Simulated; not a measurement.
# InS and InSe: how the bands change down the column

InS and InSe in single layers of one structure, both from a PBE calculation by the program. They differ in one element alone, S and Se, which stand in one column of the periodic table. Each panel has its zero at its own valence-band top.

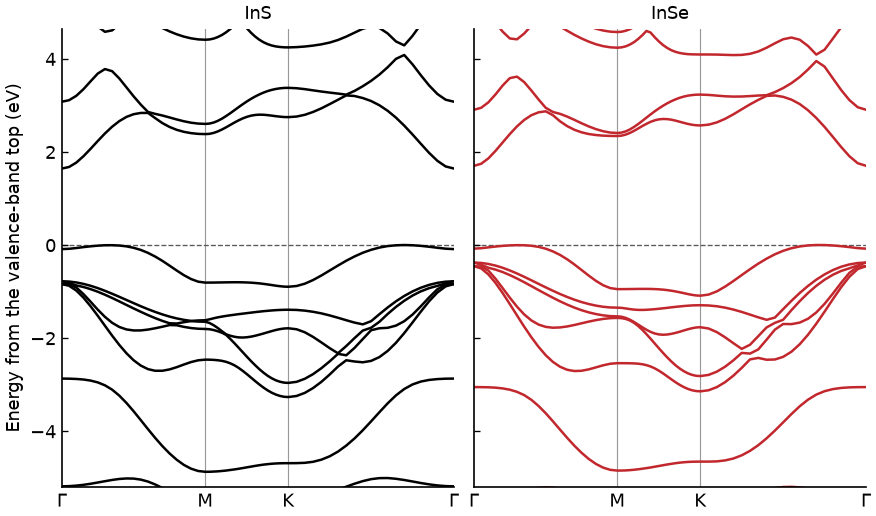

```
compound  a (Å)  gap on the path (eV)      kind                                     valence top  conduction bottom
     InS   3.92                  1.64  indirect  between Γ and K (about 30 % of the way from Γ)                  Γ
    InSe   4.00                  1.70  indirect  between Γ and K (about 30 % of the way from Γ)                  Γ
```

From InS to InSe the gap rises, from 1.64 to 1.70 eV. Both gaps are indirect on this path. Spin–orbit coupling is left out, which matters most for the heaviest of them.

Wall times of the underlying runs (PBE, 4 atoms, cutoff 420 eV), on shared hosts:

| run | formula | k-mesh | dense mesh | hardware | wall time |
| --- | --- | --- | --- | --- | --- |
| SCF and bands | InS | 13×13×1 | – | 4 threads of Intel Xeon 6975P-C (Granite Rapids) | 5.1 s |
| SCF, optical response and bands | InSe | 8×8×1 | 18×18×1 | 4 threads of Intel Xeon at 2.70GHz | 2 min |
